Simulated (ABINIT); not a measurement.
# Counting the atoms in a cell of Ca₃SnO

Ca₃SnO (space group Pm3̄m, No. 221), with a = 4.778 Å. This is the relaxed structure, by PBE with D3(BJ) dispersion in ABINIT.

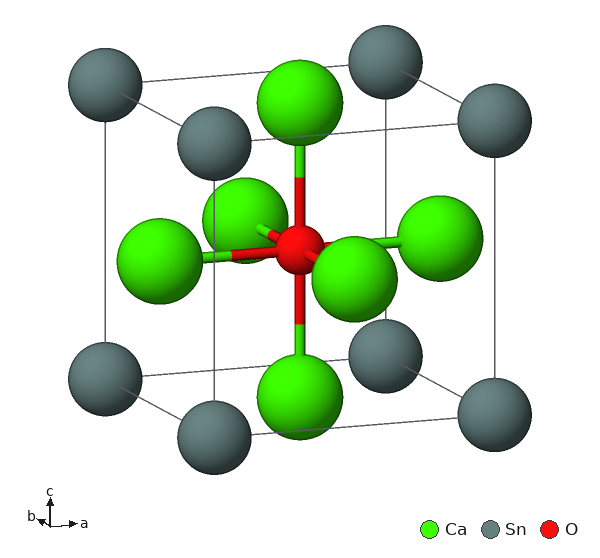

The picture shows more atoms than one cell owns: a corner is shared by eight cells, an edge by four and a face by two. That gives:

```
element        place  drawn  share of each  atoms
     Ca    on a face      6            1/2      3
     Sn  at a corner      8            1/8      1
      O       inside      1              1      1
```

So the cell holds 3 Ca, 1 Sn and 1 O, which is one formula unit of Ca₃SnO.

Its volume is 109.06 Å³ and the atoms in it weigh 254.94 u, so the density is 254.94 × 1.6605 / 109.06 = 3.88 g/cm³.

Measured cost: 3.8 min on 4 MPI ranks of Arm Neoverse N1, shared host (ABINIT, relax cell and atoms, PBE+D3(BJ), Ca3SnO, 5 atoms, k-mesh 6×6×6, cutoff 544.2 eV).
